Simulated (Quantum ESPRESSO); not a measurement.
Two runs for the Nd L₃ edge of atom 1 in NdS2 (P4/nmm). Run A: Quantum ESPRESSO XSpectra, LDA, excited-electron core hole (neutral cell), 12-atom cell with 5.7 Å between holes, 5×5×5 k points, dipole transitions, Lorentzian half width 0.4 eV, without spin-orbit coupling. Run B differs in one choice.

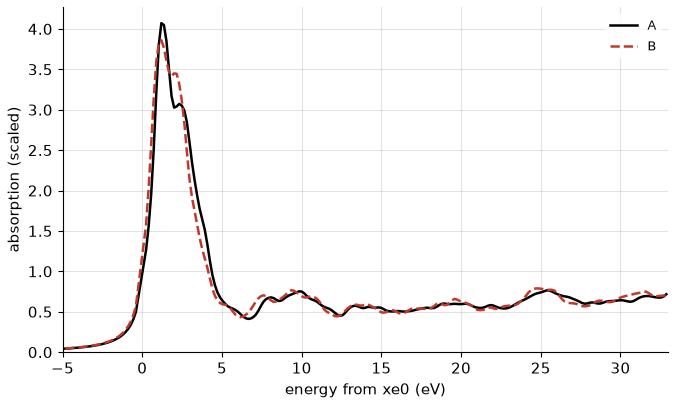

Energy from the energy zero of the input (xe0, at the border of filled and empty states); intensity scaled to a mean of 1 over the first 20 eV.

Question: What was changed?
a) the volume of the cell
b) the broadening
c) the size of the supercell
d) the radius of the reconstruction

(c): run B changes the supercell atoms from 12 to 6, and the k mesh follows the cell. Against the first run the r.m.s. difference is 12 %. The highest intensity below 24 eV goes from 1.2 eV (4.07) to 1.2 eV (3.86). Other settings could leave a like mark; this is the one that was changed.

Measured cost of this study's runs, whether or not they are used above (LDA, NdS2, cutoff 40 Ry), all on 4 MPI ranks of Arm Neoverse V2, shared host:

| program | run | atoms | k-mesh | core hole | wall time |
| --- | --- | --- | --- | --- | --- |
| Quantum ESPRESSO's pw.x | SCF | 6 | 7×7×4 | – | 13 s |
| Quantum ESPRESSO's pw.x | SCF | 12 | 5×5×5 | XCH | 49 s |
| Quantum ESPRESSO's xspectra.x | absorption spectrum | 12 | 5×5×5 | XCH | 12 min |
| Quantum ESPRESSO's pw.x | SCF (altered settings) | 6 | 6×6×3 | XCH | 11 s |
| Quantum ESPRESSO's xspectra.x | absorption spectrum (altered settings) | 6 | 6×6×3 | XCH | 2.6 min |

Each time is that of one step. Some steps read the files of earlier runs, which need not all be listed here.

[Hosts, paths, dates, database ids (printed as entryN), source tags and the programs' standing remarks are cut or masked in the printed files.]

[Lists of maxima count a maximum above −3 eV only where it reaches 4 % of the highest in the window and stands out from its surroundings by 2 % of it (1.5 % where it reaches 55 %); shoulders and weaker maxima are passed over, and of the rest the first, up to two pre-edge ones and the few strongest are named.]

[This study's Quantum ESPRESSO runs used version 7.5.]
